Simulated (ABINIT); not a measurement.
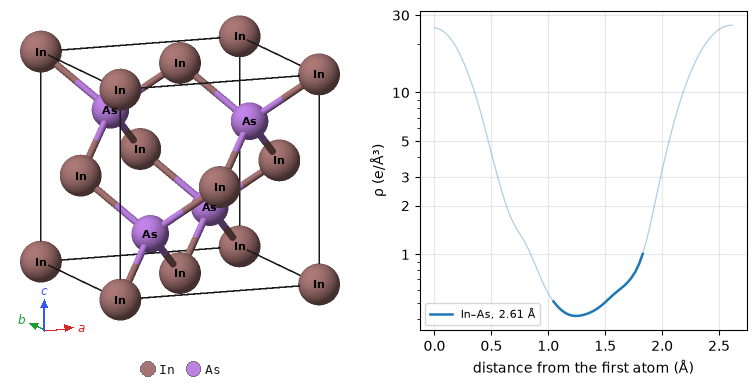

InAs. Valence electron density along straight lines between neighbouring atoms. Thin, pale parts lie inside the atomic spheres. The structure is drawn too.

Space group F-43m.

Level of theory: ABINIT, Kohn-Sham DFT of a periodic cell, LDA, JTH PAW LDA v2.0.

The density is the valence pseudo-density of a PAW calculation; it isn't the true density close to the nuclei.

> What can be read from the curves?

In–As (2.61 Å): ρ at the midpoint is about 0.42 e/Å³.

The LDA single point behind this (2 atoms in its input) took 4.3 s (wall time) on one thread of Arm Neoverse V1. Command: `abinit run.abi > log 2>&1`. The host was shared, so the time is rough.
